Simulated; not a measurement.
# Angle-resolved view of trilayer Nb2CS2, part 3 of 3

Aim: the bands that angle-resolved photoemission would see on trilayer Nb2CS2, and the vacuum level.

DFT, PBEsol, plane-wave PAW, default files, scalar-relativistic.

So far, work function, upper face (eV): step 3 (relaxation) 5.87; step 4 (layer-resolved bands, DOS and potential) 5.64.

## (5) Before relaxation

The unrelaxed cell shows how much of the result comes from relaxation.

input.yaml

```yaml
crystal:
  lattice:
    - [3.269, 0.0, 0.0]
    - [-1.6345, 2.831037045, 0.0]
    - [0.0, 0.0, 37.786302]
  atoms:
    - { symbol: S, position: [0.666666667, 0.333333333, 0.801515375] }
    - { symbol: Nb, position: [0.333333333, 0.666666667, 0.758086303] }
    - { symbol: C, position: [0.0, 0.0, 0.726193079] }
    - { symbol: Nb, position: [0.666666667, 0.333333333, 0.694299855] }
    - { symbol: S, position: [0.333333333, 0.666666667, 0.650870784] }
    - { symbol: S, position: [0.666666667, 0.333333333, 0.575322295] }
    - { symbol: Nb, position: [0.333333333, 0.666666667, 0.531893224] }
    - { symbol: C, position: [0.0, 0.0, 0.5] }
    - { symbol: Nb, position: [0.666666667, 0.333333333, 0.468106776] }
    - { symbol: S, position: [0.333333333, 0.666666667, 0.424677705] }
    - { symbol: S, position: [0.666666667, 0.333333333, 0.349129216] }
    - { symbol: Nb, position: [0.333333333, 0.666666667, 0.305700145] }
    - { symbol: C, position: [0.0, 0.0, 0.273806921] }
    - { symbol: Nb, position: [0.666666667, 0.333333333, 0.241913697] }
    - { symbol: S, position: [0.333333333, 0.666666667, 0.198484625] }
kpoints:
  mp_grid: { grid: [12, 12, 1] }
scf:
  occupations: { method: fermi_dirac, width: 0.02 }
  n_extra_bands: 14
hamiltonian:
  xc: pbesol
  pseudopotentials: { kind: paw }
output:
  forces: true
  write_potential: true
  volumetric_format: []
  dos:
    projected: true
    de: 0.05
    e_range: [-30, 12]
    method: { smearing: { sigma: 0.12, scheme: gaussian } }
  eigenstates:
    kpoints:
      - [0.33333333, 0.33333333, 0.0]
      - [0.3125, 0.3125, 0.0]
      - [0.29166667, 0.29166667, 0.0]
      - [0.27083333, 0.27083333, 0.0]
      - [0.25, 0.25, 0.0]
      - [0.22916667, 0.22916667, 0.0]
      # [... 30 more points ...]
      - [0.375, 0.25, 0.0]
      - [0.35416667, 0.29166667, 0.0]
    e_range: [-8.0, 6.0]
    unfold:
      supercell_matrix: [[1, 0, 0], [0, 1, 0], [0, 0, 1]]
      layers:
        axis: 3
        edges: [0.092626, 0.25786, 0.440623, 0.559377, 0.742139, 0.907373]
```

On the command line:

```console
> dft run input.yaml --threads 4 --pin off --max-ram 14336MiB --backend cpu --events-out ev --progress --plain --runs-dir out
```

Numbers of over 12 decimals in the logs are rounded to 6 here.

The program printed:

```text
[...]
Crystal: 15 atoms, lattice volume = 349.699 Å³
Basis set: ecut = 420 eV, 6955 PW (Γ), exchange–correlation on 48×48×512 points (8 copies of the dense FFT grid, shifted against one another)
Bands: 77, of which v1, the nominal top of the filled ones, is band 63 counted from 1 (62 counted from 0)
Symmetry: 12 space group operations
[...]
k-points: 19 of 144
[...]
SCF iter   1: F=—  HF=-33036.691365 eV  |F-HF|=—  |Δ(HF+E_count)|=         —  Δρ=5.22e-3  dr2=3.67e-1  ethr=1.77e-3  ⟨swp⟩=8.8  Hψ=7163  notcnv=0  defer=10
[...]
SCF iter   8: F=-33036.669416 eV  HF=-33036.669416 eV  |F-HF|=2.15e-8  |Δ(HF+E_count)|=   1.74e-8  Δρ=2.32e-6  dr2=3.54e-8  ethr=7.94e-11  ⟨swp⟩=18.3  Hψ=12582  notcnv=0
SCF 1 converged in 8 iterations: F = -33036.669416 eV  dr2 = 3.54e-8
[...]
WARN: The output density's exchange-correlation potential varies sharply where the density is thin. Do not read a vacuum level from v_tot or v_xc, or from such a field of the output density. On a cell that repeats whose density bears no net charge and no dipole along the vacuum's axis use v_es (v_loc + v_h of the components); under efield.dipole_correction with no amplitude use v_es + v_field, which holds any externa [...]
SCF converged after 8 iterations
Free energy (F): -33036.669416 eV
[...]
Internal energy: -33036.660499 eV  (E = F + TS)
E sigma→0 (E₀):  -33036.664958 eV
Entropy (-TS):   -0.008917 eV (-0.594 meV/atom)
Fermi energy:    6.624340 eV
[...]
--- Forces (eV/Å), atoms counted from 1 ---
  atom   1  S     -0.00000000    -0.00000000    -0.33121306
  atom   2  Nb    -0.00000000     0.00000000    -0.27909156
  atom   3  C      0.00000000     0.00000000     0.03034122
  atom   4  Nb     0.00000000    -0.00000000     0.29821546
  atom   5  S      0.00000000     0.00000000     0.32815850
  atom   6  S     -0.00000000    -0.00000000    -0.33377468
  atom   7  Nb    -0.00000000     0.00000000    -0.31421263
  atom   8  C      0.00000000     0.00000000     0.00000000
  atom   9  Nb     0.00000000    -0.00000000     0.31421263
  atom  10  S      0.00000000     0.00000000     0.33377468
  atom  11  S     -0.00000000    -0.00000000    -0.32815850
  atom  12  Nb    -0.00000000     0.00000000    -0.29821546
  atom  13  C     -0.00000000    -0.00000000    -0.03034122
  atom  14  Nb    -0.00000000    -0.00000000     0.27909156
  atom  15  S      0.00000000     0.00000000     0.33121306
  max |Σ_I F_I| component: 1.67e-16 eV/Å
--- Band table (eV; the first three rows and the last of 19) ---
  k-point 0: bands = [... 59 lower, 5.8916, 6.2220, 6.4976, 6.5285, 6.5285, 6.5723, 6.5723, 6.6307, ... 10 higher]
  k-point 1: bands = [... 59 lower, 5.5727, 6.0465, 6.1450, 6.2039, 6.7965, 6.8362, 6.8889, 6.8982, ... 10 higher]
  k-point 2: bands = [... 59 lower, 5.3068, 5.5847, 5.6482, 5.7505, 6.9970, 7.0263, 7.0856, 7.1596, ... 10 higher]
  k-point 18: bands = [... 59 lower, 3.6978, 7.1822, 7.3186, 7.4899, 7.4981, 7.4981, 7.5080, 7.5080, ... 10 higher]
```

Wall time 21 s (4 threads of Arm Neoverse V2, shared host); peak memory 1.3 GiB; 83 s of CPU time.

Numbers from this step:

* free energy: -33036.6694 eV
* energy at zero smearing: -33036.6650 eV
* smearing term TS: 0.008917 eV
* Fermi energy: 6.624 eV
* DOS at the Fermi level: 5.406 states/eV/cell
* work function, upper face: 5.568 eV
* work function, lower face: 5.568 eV

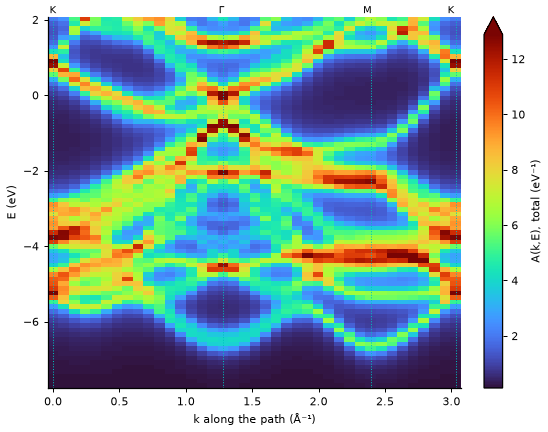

A(k,E), total over k along the path and E. Zero: Fermi level.

Peaks of A(k,E) at the labelled points: for each region the eleven nearest the zero at most, each over 6 % of that point's highest, and the highest may be left out; weight and spread sum the levels within three half widths or 0.3 eV, so near peaks share levels. Peaks of the spectral function, the first 40 of 64 rows:

```csv
point,weight on,E (eV),A (1/eV),weight near the peak,rms spread of levels (eV)
K,total,-5.26,14.69,10,0.177
K,total,-4.86,10.32,12,0.227
K,total,-3.78,15.27,9,0.146
K,total,-3.44,9.504,11,0.216
K,total,-2.96,10.2,6,0.147
K,total,0.88,16.02,9,0.115
K,top,-5.26,1.261,1.396,0.204
K,top,-4.84,2.14,1.442,0.207
K,top,-3.3,2.866,2.106,0.182
K,top,0.86,2.066,1.164,0.104
K,middle,-5.24,3.67,1.951,0.108
K,middle,-4.72,1.47,0.802,0.149
K,middle,-3.74,3.325,1.724,0.061
K,middle,-2.94,1.994,0.885,0.035
K,middle,0.9,4.583,2.477,0.123
Γ,total,-6.52,4.071,3,0.144
Γ,total,-4.56,13.33,7,0.09
Γ,total,-3.84,3.206,1,0
Γ,total,-3.22,2.887,1,0
Γ,total,-2.06,13.8,8,0.172
Γ,total,-0.76,14.17,8,0.194
Γ,total,-0.06,15.76,9,0.132
Γ,total,1.36,13.03,6,0.018
Γ,top,-6.5,0.611,0.398,0.126
Γ,top,-4.56,1.299,0.659,0.091
Γ,top,-3.84,0.521,0.187,0
Γ,top,-3.22,0.526,0.195,0
Γ,top,-2.06,2.238,1.329,0.178
Γ,top,-0.76,1.826,1.037,0.2
Γ,top,-0.06,2.162,1.177,0.125
Γ,top,1.34,1.93,0.876,0.001
Γ,middle,-6.66,0.987,0.801,0.175
Γ,middle,-6.32,1.048,0.801,0.175
Γ,middle,-4.52,4.143,2.093,0.072
Γ,middle,-3.22,0.589,0.203,0
Γ,middle,-2.04,2.811,1.532,0.157
Γ,middle,-0.74,4.095,2.258,0.173
Γ,middle,0.02,2.11,1.345,0.182
Γ,middle,1.38,3.952,1.832,0.001
M,total,-6.64,6.111,3,0.043
```

This run's widths, added to any smearing of the DOS itself: Gaussian 0.1 eV, Lorentzian 0.2 eV. Table of intensity by binding energy, zero at the Fermi level; values in % of the maximum within 13 eV:

```csv
binding energy (eV),21.2 eV,100 eV,600 eV,1486.7 eV,5950 eV
-1,0.868,0.933,1.05,0.687,0.255
0,11.4,8.83,12.8,8.47,2.80
1,28.0,29.6,33.1,21.2,7.08
2,47.2,76.1,65.3,40.7,15.2
3,45.3,70.9,62.1,39.2,15.1
4,72.3,56.3,73.4,48.7,17.4
5,47.9,45.6,52.4,34.8,14.2
6,23.4,15.3,23.5,16.7,8.10
7,2.15,1.81,2.39,1.67,0.810
8,0.724,0.826,1.00,0.736,0.422
9,0.487,0.750,0.930,0.739,0.511
10,0.709,1.36,1.87,1.56,1.16
11,18.7,25.9,42.5,33.7,22.3
12,-,27.1,31.1,30.9,30.7
13,-,38.3,42.2,44.0,47.5
14,-,3.55,4.32,4.88,5.89
15,-,0.695,0.798,0.784,0.789
```

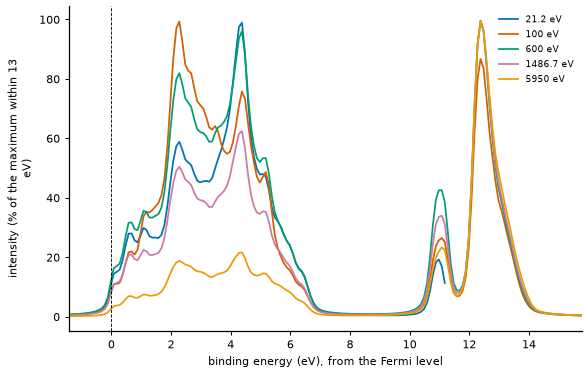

Intensity, plotted against binding energy.

Maxima picked by a test of local sharpness, so broad peaks and shoulders can be missing; peaks within 0.45 eV of a curve's cut are left out. Valence peaks, by row:

```csv
photon energy (eV),binding energy (eV),height (% of the maximum within 13 eV),main shell,its share (%)
21.2,4.35,100,Nb 4d,63.22
21.2,2.25,59.05,Nb 4d,55.87
21.2,1.1,30.19,Nb 4d,64.17
21.2,0.6,28.52,Nb 4d,75.97
100,12.4,87.01,S 3s,95.53
100,11.1,26.56,C 2s,63.03
100,5.15,48.88,S 3p,84.13
100,4.4,76.23,S 3p,78.94
100,3.5,64.24,S 3p,89.19
100,2.25,100,S 3p,92.61
100,1.15,35.43,S 3p,91.33
100,0.65,22.26,S 3p,87.35
600,12.4,100,S 3s,82.97
600,11.05,42.88,C 2s,42.14
600,5.15,53.92,Nb 4d,54.39
600,4.35,96.66,Nb 4d,66.44
600,2.25,82.26,S 3p,54.24
600,1.1,36.06,Nb 4d,54.66
600,0.6,32.26,Nb 4d,68.62
1487,12.4,100,S 3s,87.58
1487,11.05,34.15,C 2s,38.11
1487,5.1,35.7,Nb 4d,59.58
1487,4.35,63,Nb 4d,72.15
1487,2.25,50.54,Nb 4d,47.32
1487,1.1,22.71,Nb 4d,61.61
1487,0.6,21.27,Nb 4d,74.4
5950,12.4,100,S 3s,94.31
5950,11.1,23.58,S 3s,37.38
5950,5.15,14.69,Nb 4d,44.3
5950,4.35,21.85,Nb 4d,63.74
5950,2.25,18.8,Nb 4d,39.23
5950,1.1,7.574,Nb 4d,56.76
5950,0.6,7.037,Nb 4d,69.62
```

The planar mean, electrostatic potential oscillates, so the rows of the table below give means over windows of 2 Å about each position, cut where the curve ends. Its maxima inside the range that stand out by 2 % of the span (Å: eV): 8.3: -5.45, 10.0: -8.95, 10.6: -8.98, 12.5: -5.41, 14.6: 4.64, 16.7: -5.43, 18.6: -8.92, 19.2: -8.92, 21.1: -5.43, 23.2: 4.64, 25.2: -5.41, 27.2: -8.98, 27.7: -8.95, 29.5: -5.45. Its first 14 minima: 7.7: -7.36, 9.2: -18.8, 10.3: -9.61, 11.5: -18.8, 13.0: -7.35, 16.2: -7.34, 17.7: -18.8, 18.9: -9.57, 20.1: -18.8, 21.6: -7.34, 24.8: -7.35, 26.3: -18.8, 27.5: -9.61, 28.6: -18.8.

From the Fermi level. Planar mean, electrostatic potential against z; means over each step:

```csv
z (Å),"planar mean, electrostatic potential (eV)"
0,5.57
2,5.57
4,5.57
6,4.00
8,-8.19
10,-12.0
12,-11.8
14,-0.278
16,-4.33
18,-12.9
20,-12.6
22,-3.20
24,-1.47
26,-12.1
28,-12.6
30,-6.62
32,4.76
34,5.57
36,5.57
```

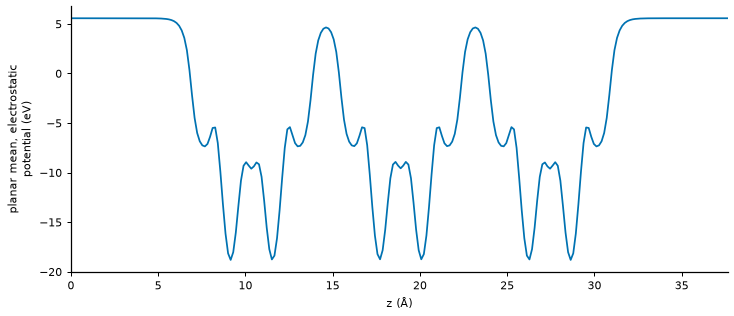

Planar mean, electrostatic potential against z.

Spectra as before, but with a recipe of its own (widths, and in some runs the light), which changes peak heights and what is resolved: Gaussian 0.1 eV, Lorentzian 0.2 eV plus 0 times the binding energy, linear light, analyser at 54.7°, emission 75° from the normal, Fermi edge at 77 K; some photon energies differ too.

Levels are drawn here with a half width of 0.15 eV, so heights of A(k,E) don't compare between steps with other widths.

The two runs compared:

```csv
quantity,this run,base run,difference
"work function, upper face (eV)",5.5683,5.641,-0.0727
"work function, lower face (eV)",5.5683,5.641,-0.0727
DOS at the Fermi level (states/eV/cell),5.4061,5.0994,0.307
```

The two runs differ clearly in the work function, upper face: 5.57 eV against 5.64 eV.

## (6) Outcome

| Property | Result |
| --- | --- |
| work function | 5.64 eV |
| Nb 4d centre of the filled part above −10 eV, from the plotted curve, middle | -3.43 eV |

What this shows: The Fermi level of trilayer Nb2CS2 lies 5.64 eV below the vacuum. At 21.2 eV the valence spectrum has its highest listed peaks within 10.8 eV at 2.5 eV (Nb 4d) and 4.3 eV (Nb 4d). At 1486.7 eV the valence spectrum has its highest listed peaks within 13 eV at 2.5 eV (Nb 4d), 4.3 eV (Nb 4d), 11.1 eV (mixed, S 3s leading) and 12.5 eV (S 3s). The shell named is the one with most of the intensity, cross sections included, not always the one with most states there. In the main run, from 1486.7 eV towards hard X-rays the S 3s share grows by 34 points, as its cross section falls more slowly with photon energy than those of the shells it gains on. With the starting positions, the work function moves from 5.64 to 5.57 eV. The run has no spin polarisation and ends without a clear gap; magnetic or distorted states weren't searched for. The in-plane lattice is the parent's, not this functional's own.

[Logs are printed without paths, hosts, clocks, repeated set-up lines and the standing remarks that a program may print on its own settings, such as how far it seeks lower states.]

[Hosts, paths, dates, database ids (printed as entryN), source tags and the programs' standing remarks are cut or masked in the printed files.]

[Maps of the electrostatic potential energy from the program leave out the sawtooth potential of an applied field or a dipole correction, so their vacuum need not be flat; work functions include it.]
